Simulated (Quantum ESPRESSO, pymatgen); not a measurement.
# Lattice constants of KTaO₃: measured and computed

KTaO₃, cubic, space group Pm3̄m (No. 221), a = 3.988 Å, as measured (doi:10.1107/S0108768100003906). The cell and the atoms were relaxed at zero pressure with six functionals in Quantum ESPRESSO.

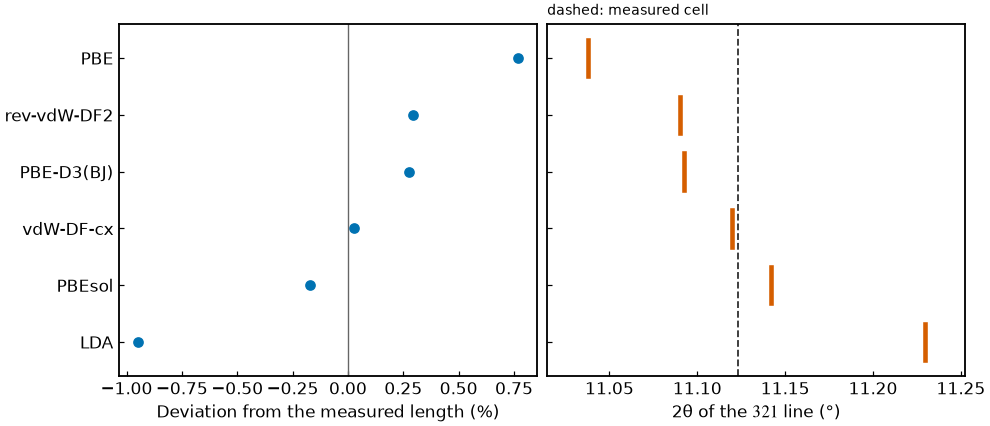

vdW-DF-cx comes closest to the measured volume (+0.1 %); LDA gives the smallest cell (−2.8 %) and PBE the largest (+2.3 %). LDA, PBEsol and PBE follow in their usual order: LDA binds most strongly, PBE least. The dispersion correction in PBE-D3(BJ) makes the cell's volume 1.5 % smaller than with PBE alone. In a powder pattern that matters: with X-rays of 0.2066 Å the (321) line stands at 11.12° for the measured cell and between 11.04° and 11.23° for the computed ones, a smaller cell giving the larger angle. The computed cells leave out thermal expansion and zero-point motion, which usually make a real cell slightly larger; it was measured at 298 K.

| functional | a (Å) | volume (%) |
| --- | --- | --- |
| measured | 3.988 |  |
| LDA | 3.950 | −2.8 |
| PBEsol | 3.982 | −0.5 |
| vdW-DF-cx | 3.989 | +0.1 |
| PBE-D3(BJ) | 3.999 | +0.8 |
| rev-vdW-DF2 | 4.000 | +0.9 |
| PBE | 4.019 | +2.3 |

What the underlying runs cost (KTaO3), on shared hosts:

| program | run | level | atoms | k-mesh | cutoff | hardware | wall time |
| --- | --- | --- | --- | --- | --- | --- | --- |
| pymatgen | X-ray powder pattern | – | – | – | – | 4 threads of Arm Neoverse V1 | 2.6 s |
| Quantum ESPRESSO's pw.x | cell relaxation | PBE | 5 | 7×7×7 | 544.2 eV | 4 MPI ranks of Arm Neoverse V1 | 25 s |
| Quantum ESPRESSO's pw.x | cell relaxation | PBEsol | 5 | 7×7×7 | 544.2 eV | 4 MPI ranks of Arm Neoverse V1 | 25 s |
| Quantum ESPRESSO's pw.x | cell relaxation | LDA | 5 | 7×7×7 | 544.2 eV | 4 MPI ranks of Arm Neoverse V1 | 28 s |
| Quantum ESPRESSO's pw.x | cell relaxation | PBE-D3(BJ) | 5 | 7×7×7 | 544.2 eV | 4 MPI ranks of Arm Neoverse V1 | 24 s |
| Quantum ESPRESSO's pw.x | cell relaxation | vdW-DF-cx | 5 | 7×7×7 | 544.2 eV | 4 MPI ranks of Arm Neoverse V1 | 43 s |
| Quantum ESPRESSO's pw.x | cell relaxation | rev-vdW-DF2 | 5 | 7×7×7 | 544.2 eV | 4 MPI ranks of Arm Neoverse V1 | 47 s |

[This study's Quantum ESPRESSO runs used version 7.5.]
